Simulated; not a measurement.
# InP: geometry relaxation (part 1 of 2)

System: InP (F-43m, 2 atoms in the cell).
Method: DFT, r2SCAN, plane waves, PAW, no spin polarisation.

The structure derives from a Materials Project entry. Figures and captions count atoms from 1; the log counts them from 0 in places.

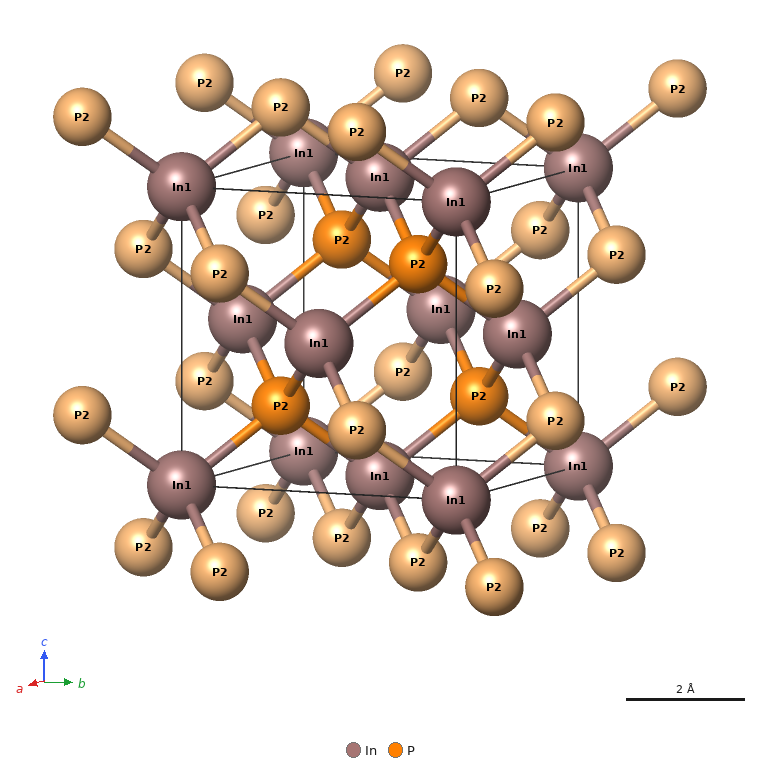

*The starting structure (ball-and-stick view of the cell 4 times as large as that of the calculation, set on its symmetry axes, seen slightly off an axis; neighbours outside the cell are drawn fainter; atoms are numbered from 1 in the order of the input).*

Near neighbours in the crystal (not all of them lie inside the picture): In has 4 P at 2.22 Å; P has 4 In at 2.22 Å.

**The input**
```yaml
crystal:
  lattice:
    - [0.0, 2.5646703271, 2.5646703271]
    - [2.5646703271, 0.0, 2.5646703271]
    - [2.5646703271, 2.5646703271, 0.0]
  atoms:
    - { symbol: In, position: [0.0, 0.0, 0.0] }
    - { symbol: P, position: [0.25, 0.25, 0.25] }
basis:
  xc_grid: 3
kpoints:
  mp_grid: { grid: [10, 10, 10] }
hamiltonian:
  xc: r2scan
scf:
  occupations: { method: gaussian, width: 0.02 }
output:
  forces: true
  eigenvalues: true
  stress: true
relax:
  adjacent_minimum: "off"
  f_tol: 0.008
  max_steps: 50
  cell: { stress_tol: 0.08, p_target: 90.0 }
```

Launch command:
```bash
dft run input.yaml --threads 1 --pin off --max-ram 2560MiB --backend cpu --events-out ev --progress --plain --runs-dir out
```

**What the program printed**
```
Engine: dft, aarch64-unknown-linux-gnu
Pseudopotentials: kind: paw
Pseudopotential: In, paw, valence charge 13, recommended cutoff 500 eV (meta_gga), In.paw
Pseudopotential: P, paw, valence charge 5, recommended cutoff 500 eV (meta_gga), P.paw
Functional definition: r2SCAN
  parameter k0 = 0.174
  parameter k1 = 0.065
  parameter a1 = 4.9479
  exchange = r2scan_x(k0 = k0, k1 = k1, a1 = a1)
  correlation = r2scan_c
Crystal: 2 atoms, lattice volume = 33.738 Å³
Basis set: ecut = 500 eV, 869 PW (Γ), exchange–correlation on 81×81×81 points (27 copies of the dense FFT grid, shifted against one another)
Bands: 13, of which v1, the nominal top of the filled ones, is band 9 counted from 1 (8 counted from 0)
Symmetry: 24 space group operations
Space group: F-43m (ITA 216), of the structure as read, at distance tolerance 3.2e-5 Å
k-points: 47 of 1000 (time reversal used)
Non-local potential: In, projectors of the file, l = 0: 2, l = 1: 2, l = 2: 2, l = 3: 2
Non-local potential: P, projectors of the file, l = 0: 2, l = 1: 2, l = 2: 2
PAW form: soft (Blöchl's): semilocal exchange-correlation on the pseudo side does not see the compensation charge
PAW frozen core: In, regenerated for the run's functional (the file was generated under x = pbe(κ = 0.804, μ = 0.2195149727645171), c = pbe(β = 0.06672455060314922))
PAW frozen core: P, regenerated for the run's functional (the file was generated under x = pbe(κ = 0.804, μ = 0.2195149727645171), c = pbe(β = 0.06672455060314922))
PAW one-centre angular grid: In, 590 points (default); XC on 289 of its mesh's 2783 points in the sphere
PAW one-centre angular grid: P, 302 points (default); XC on 160 Gauss nodes
Initial density: superposition of atomic densities (neutral atoms: chi_scale 0, normalization atom), corrected by the library's trained network
Initial wavefunctions: pseudopotential atomic-orbital guess
Functional: x = r2scan, c = r2scan; τ floored in thin density (d = 2e-4 eV/Å³)
SCF iter   1: F=—  HF=-6368.908280 eV  |F-HF|=—  |Δ(HF+E_count)|=         —  Δρ=6.27e-3  dr2=8.61e-3  dr2_τ=5.12e-2  ethr=1.77e-3  ⟨swp⟩=7.6  Hψ=4661  notcnv=0
preconditioner: auto → none  [insulator: Δε(μ)=0.995 eV  Ē_g=17.596 eV  σ=0.020 eV  W_gap=1.00  n_scr=14 (ndim 8)  ℏωp=27.1 eV  f_vac=0.000  D(μ)=0.00/eV (n_scr^D=0)  ε∞_Penn≈3.4]
SCF iter   2: F=—  HF=-6368.950297 eV  |F-HF|=—  |Δ(HF+E_count)|=   4.20e-2  Δρ=2.30e-3  dr2=1.14e-3  dr2_τ=5.76e-5  ethr=4.78e-5  ⟨swp⟩=4.0  Hψ=1948  notcnv=0
SCF iter   3: F=—  HF=-6368.950673 eV  |F-HF|=—  |Δ(HF+E_count)|=   3.76e-4  Δρ=1.18e-3  dr2=2.43e-4  dr2_τ=5.20e-6  ethr=6.35e-6  ⟨swp⟩=2.2  Hψ=807  notcnv=0
SCF iter   4: F=—  HF=-6368.950782 eV  |F-HF|=—  |Δ(HF+E_count)|=   1.10e-4  Δρ=4.06e-5  dr2=2.51e-7  dr2_τ=8.87e-8  ethr=1.35e-6  ⟨swp⟩=2.4  Hψ=822  notcnv=0
SCF iter   5: F=—  HF=-6368.950782 eV  |F-HF|=—  |Δ(HF+E_count)|=   8.40e-8  Δρ=1.24e-5  dr2=3.28e-8  dr2_τ=2.86e-9  ethr=1.40e-9  ⟨swp⟩=2.9  Hψ=1110  notcnv=0
SCF iter   6: F=-6368.950782 eV  HF=-6368.950782 eV  |F-HF|=6.78e-10  |Δ(HF+E_count)|=  9.45e-10  Δρ=3.47e-6  dr2=4.36e-9  dr2_τ=1.37e-10  ethr=1.82e-10  ⟨swp⟩=4.0  Hψ=2956  notcnv=0
SCF 1 converged in 6 iterations: F = -6368.950782 eV  dr2 = 4.36e-9
  greatest PAW one-centre occupation: 0.979 electrons in one spin orbital (limit 2), on the In atom at site 0 (counted from 0), in its partial waves of l = 2
relax step   1: F+E_penalty+E_count = -6368.95078236 eV  Δ(F+E_penalty+E_count) = +0.000e0 eV  max|allowed force component| = 2.128e-16 eV/Å  Δτ_max = 0.0000 Å  P = +73.081 GPa  Ω = 33.738 Å³  (6 SCF iters, dr2 threshold 1.00e-7 eV, accepted)
Crystal: 2 atoms, lattice volume = 30.828 Å³
Basis set: ecut = 500 eV, 749 PW (Γ), exchange–correlation on 81×81×81 points (27 copies of the dense FFT grid, shifted against one another)
Initial density: handed on by an earlier stage of this run
Initial wavefunctions: those handed on with the density
iter 1 solved again at ethr=1.14e-4 eV; its pass at ethr=3.10e-3 eV (dr2=2.06e-2 eV) is discarded
SCF iter   1: F=—  HF=-6367.234193 eV  |F-HF|=—  |Δ(HF+E_count)|=         —  Δρ=7.18e-3  dr2=2.00e-2  dr2_τ=5.45e-2  ethr=1.14e-4  ⟨swp⟩=1.9  Hψ=5319  notcnv=0
preconditioner: auto → none  [insulator: Δε(μ)=0.772 eV  Ē_g=18.026 eV  σ=0.020 eV  W_gap=1.00  n_scr=8 (ndim 8)  ℏωp=28.4 eV  f_vac=0.000  D(μ)=0.00/eV (n_scr^D=0)  ε∞_Penn≈3.5]
SCF iter   2: F=—  HF=-6367.332773 eV  |F-HF|=—  |Δ(HF+E_count)|=   9.86e-2  Δρ=3.01e-3  dr2=2.50e-3  dr2_τ=5.32e-5  ethr=1.11e-4  ⟨swp⟩=3.5  Hψ=1432  notcnv=0
SCF iter   3: F=—  HF=-6367.332598 eV  |F-HF|=—  |Δ(HF+E_count)|=   1.75e-4  Δρ=8.77e-4  dr2=1.46e-4  dr2_τ=9.72e-6  ethr=1.39e-5  ⟨swp⟩=2.5  Hψ=1263  notcnv=0
SCF iter   4: F=—  HF=-6367.332655 eV  |F-HF|=—  |Δ(HF+E_count)|=   5.71e-5  Δρ=3.25e-4  dr2=1.81e-5  dr2_τ=8.98e-7  ethr=8.12e-7  ⟨swp⟩=2.9  Hψ=1061  notcnv=0
SCF iter   5: F=—  HF=-6367.332671 eV  |F-HF|=—  |Δ(HF+E_count)|=   1.54e-5  Δρ=2.70e-5  dr2=2.20e-7  dr2_τ=1.01e-8  ethr=1.01e-7  ⟨swp⟩=2.2  Hψ=888  notcnv=0
SCF iter   6: F=-6367.332671 eV  HF=-6367.332671 eV  |F-HF|=1.06e-9  |Δ(HF+E_count)|=   2.97e-8  Δρ=6.46e-6  dr2=6.18e-9  dr2_τ=8.59e-10  ethr=1.11e-9  ⟨swp⟩=7.1  Hψ=3169  notcnv=0
SCF 2 converged in 6 iterations: F = -6367.332671 eV  dr2 = 6.18e-9
relax step   2: F+E_penalty+E_count = -6367.33267070 eV  Δ(F+E_penalty+E_count) = +1.618e0 eV  max|allowed force component| = 7.864e-17 eV/Å  Δτ_max = 0.0000 Å  P = +107.249 GPa  Ω = 30.828 Å³  energy of the carried Pulay correction = +6.188e-4 eV  (6 SCF iters, dr2 threshold 2.00e-7 eV, accepted)
Crystal: 2 atoms, lattice volume = 32.232 Å³
iter 1 solved again at ethr=3.08e-5 eV; its pass at ethr=3.10e-3 eV (dr2=5.54e-3 eV) is discarded
SCF iter   1: F=—  HF=-6368.164518 eV  |F-HF|=—  |Δ(HF+E_count)|=         —  Δρ=3.74e-3  dr2=5.57e-3  dr2_τ=1.45e-2  ethr=3.08e-5  ⟨swp⟩=2.0  Hψ=5193  notcnv=0
preconditioner: auto → none  [insulator: Δε(μ)=0.892 eV  Ē_g=17.809 eV  σ=0.020 eV  W_gap=1.00  n_scr=8 (ndim 8)  ℏωp=27.7 eV  f_vac=0.000  D(μ)=0.00/eV (n_scr^D=0)  ε∞_Penn≈3.4]
SCF iter   2: F=—  HF=-6368.190583 eV  |F-HF|=—  |Δ(HF+E_count)|=   2.61e-2  Δρ=1.71e-3  dr2=8.71e-4  dr2_τ=1.83e-5  ethr=3.08e-5  ⟨swp⟩=3.1  Hψ=1400  notcnv=0
SCF iter   3: F=—  HF=-6368.190415 eV  |F-HF|=—  |Δ(HF+E_count)|=   1.68e-4  Δρ=4.67e-4  dr2=4.53e-5  dr2_τ=3.85e-6  ethr=4.84e-6  ⟨swp⟩=2.2  Hψ=1247  notcnv=0
SCF iter   4: F=—  HF=-6368.190427 eV  |F-HF|=—  |Δ(HF+E_count)|=   1.16e-5  Δρ=1.78e-4  dr2=5.78e-6  dr2_τ=2.57e-7  ethr=2.52e-7  ⟨swp⟩=2.8  Hψ=1050  notcnv=0
SCF iter   5: F=-6368.190431 eV  HF=-6368.190431 eV  |F-HF|=1.54e-8  |Δ(HF+E_count)|=   4.59e-6  Δρ=1.23e-5  dr2=4.08e-8  dr2_τ=2.06e-9  ethr=1.11e-9  ⟨swp⟩=6.3  Hψ=3677  notcnv=0
SCF 3 converged in 5 iterations: F = -6368.190431 eV  dr2 = 4.08e-8
relax step   3: F+E_penalty+E_count = -6368.19043138 eV  Δ(F+E_penalty+E_count) = -8.578e-1 eV  max|allowed force component| = 8.211e-17 eV/Å  Δτ_max = 0.0000 Å  P = +89.186 GPa  Ω = 32.232 Å³  energy of the carried Pulay correction = +3.135e-4 eV  (5 SCF iters, dr2 threshold 2.00e-7 eV, accepted)
Crystal: 2 atoms, lattice volume = 32.166 Å³
iter 1 solved again at ethr=4.74e-8 eV; its pass at ethr=3.10e-3 eV (dr2=8.53e-6 eV) is discarded
SCF iter   1: F=—  HF=-6368.153484 eV  |F-HF|=—  |Δ(HF+E_count)|=         —  Δρ=1.57e-4  dr2=9.98e-6  dr2_τ=2.94e-5  ethr=4.74e-8  ⟨swp⟩=3.0  Hψ=4732  notcnv=0
preconditioner: auto → none  [insulator: Δε(μ)=0.904 eV  Ē_g=17.795 eV  σ=0.020 eV  W_gap=1.00  n_scr=8 (ndim 8)  ℏωp=27.8 eV  f_vac=0.000  D(μ)=0.00/eV (n_scr^D=0)  ε∞_Penn≈3.4]
SCF iter   2: F=—  HF=-6368.153538 eV  |F-HF|=—  |Δ(HF+E_count)|=   5.38e-5  Δρ=7.05e-5  dr2=1.58e-6  dr2_τ=3.03e-8  ethr=4.74e-8  ⟨swp⟩=2.0  Hψ=1062  notcnv=0
SCF iter   3: F=-6368.153538 eV  HF=-6368.153538 eV  |F-HF|=5.82e-9  |Δ(HF+E_count)|=   2.92e-7  Δρ=2.06e-5  dr2=9.73e-8  dr2_τ=6.63e-9  ethr=1.11e-9  ⟨swp⟩=5.2  Hψ=3309  notcnv=0
SCF 4 converged in 3 iterations: F = -6368.153538 eV  dr2 = 9.73e-8
relax step   4: F+E_penalty+E_count = -6368.15353779 eV  Δ(F+E_penalty+E_count) = +3.689e-2 eV  max|allowed force component| = 1.411e-16 eV/Å  Δτ_max = 0.0000 Å  P = +89.965 GPa  Ω = 32.166 Å³  energy of the carried Pulay correction = +3.276e-4 eV  (3 SCF iters, dr2 threshold 2.00e-7 eV, accepted)
Initial wavefunctions: pseudopotential atomic-orbital guess (no wavefunctions were taken with the density)
iter 1 solved again at ethr=2.82e-7 eV; its pass at ethr=3.10e-3 eV (dr2=5.07e-5 eV) is discarded
SCF iter   1: F=—  HF=-6368.153234 eV  |F-HF|=—  |Δ(HF+E_count)|=         —  Δρ=4.58e-5  dr2=1.40e-7  dr2_τ=3.56e-7  ethr=2.82e-7  ⟨swp⟩=3.5  Hψ=6624  notcnv=0
preconditioner: auto → none  [insulator: Δε(μ)=0.903 eV  Ē_g=17.796 eV  σ=0.020 eV  W_gap=1.00  n_scr=8 (ndim 8)  ℏωp=27.8 eV  f_vac=0.000  D(μ)=0.00/eV (n_scr^D=0)  ε∞_Penn≈3.4]
SCF iter   2: F=—  HF=-6368.153232 eV  |F-HF|=—  |Δ(HF+E_count)|=   1.72e-6  Δρ=2.27e-5  dr2=2.98e-8  dr2_τ=1.71e-8  ethr=7.80e-10  ⟨swp⟩=3.3  Hψ=1146  notcnv=0
SCF iter   3: F=—  HF=-6368.153232 eV  |F-HF|=—  |Δ(HF+E_count)|=   1.09e-7  Δρ=2.56e-6  dr2=1.20e-9  dr2_τ=1.33e-10  ethr=1.65e-10  ⟨swp⟩=2.1  Hψ=1057  notcnv=0
SCF iter   4: F=-6368.153232 eV  HF=-6368.153232 eV  |F-HF|=3.91e-11  |Δ(HF+E_count)|=  6.58e-10  Δρ=4.74e-7  dr2=2.57e-11  dr2_τ=7.14e-12  ethr=1.00e-12  ⟨swp⟩=5.8  Hψ=3433  notcnv=0
SCF 5 converged in 4 iterations: F = -6368.153232 eV  dr2 = 2.57e-11
relax step   5: F+E_penalty+E_count = -6368.15323242 eV  Δ(F+E_penalty+E_count) = +3.054e-4 eV  max|allowed force component| = 3.701e-17 eV/Å  Δτ_max = 0.0000 Å  P = +89.960 GPa  Ω = 32.166 Å³  stress off target by 4.01e-2 GPa  SCF on the basis re-selected at this cell (its energy is not comparable with the rows above)  (4 SCF iters)
```

The run behind this (2 atoms in its input) needed 29 s of wall time on one thread of Arm Neoverse V1, with a peak memory of 0.37 GiB. The host was shared, and the program was a development build.
